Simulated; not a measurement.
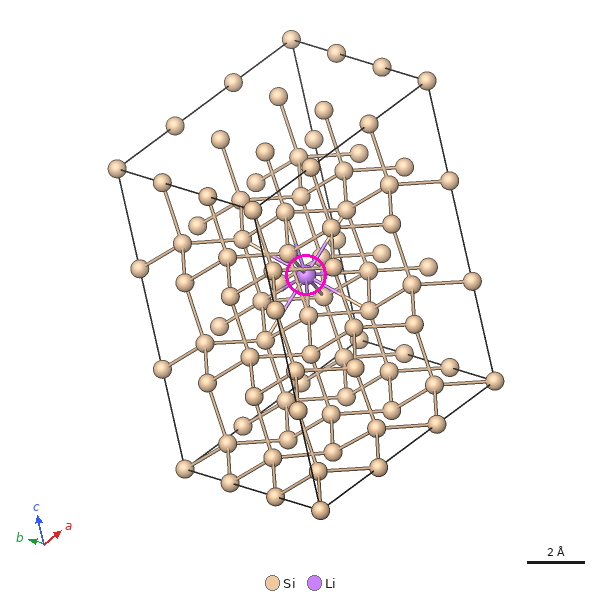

Ball-and-stick representation of a periodic structure, projected from a general direction. Thin lines show the supercell, with boundary atoms drawn in all their periodic places. The host is Si, in a cell of 54 sites, and the cell is neutral. A ring marks the defect's site.

Q: Which defect is modelled here, and what are its neighbours?

A: An interstitial lithium atom. It is bonded to ten Si at about 2.4 to 2.8 Å.

The numbers come from an electronic-structure code, DFT PBE, scalar-relativistic, plane waves, PAW, using a 420 eV plane-wave basis, Brillouin-zone sampling on a 2×2×2 mesh, Gaussian smearing of 0.01 eV, collinear spins.

Q: Does the cell have a net magnetic moment?

A: No net moment in this solution; with an odd number of electrons that comes from partly filled bands.

The atoms were relaxed in the host's cell with DFT PBE, scalar-relativistic, plane waves, PAW.

Cost: the PBE relaxation behind this (55 atoms in its input) took 1.8 min (wall time) on 8 threads of Intel Xeon 6975P-C (Granite Rapids), with a peak memory of 8.4 GiB. The machine was shared with other jobs. The program was a development build.
